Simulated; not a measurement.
# Absorption coefficient of BaIBr

BaIBr, orthorhombic, space group Pnma (No. 62), with a = 8.601 Å, b = 5.006 Å and c = 9.956 Å. The program computed the response with LDA, for independent particles, on a mesh of 4 × 4 × 2 k-points with the bands interpolated in between, with Gaussian lines of 0.17 eV full width. The curve follows from the dielectric function for the field along the crystal's 9.96 Å period.

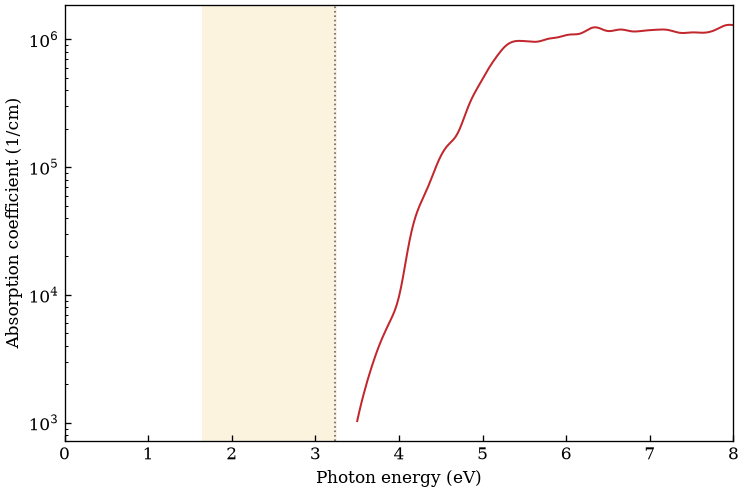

The dotted line marks the smallest vertical gap, 3.24 eV. The absorption curve is drawn from 3.5 eV on, since nearer the gap the width of the lines shapes it. At 4.5 eV the coefficient is 120000 per cm, so the intensity falls to 1/e within 81.7 nm. Visible light is shaded.

The attraction between electron and hole is left out; it would move strength to lower energies. Local fields are left out too. LDA as a rule gives too small a gap, so direct absorption probably starts at a higher energy in the real crystal. Spin–orbit coupling, sizeable for I, isn't included.

Cost of the run (SCF, optical response and bands, LDA, BaIBr, 12 atoms, k-mesh 3×4×2, cutoff 420 eV, dense mesh 4×4×2): 40 s of wall time on 8 threads of AMD EPYC 9R45 (Zen 5), shared host.
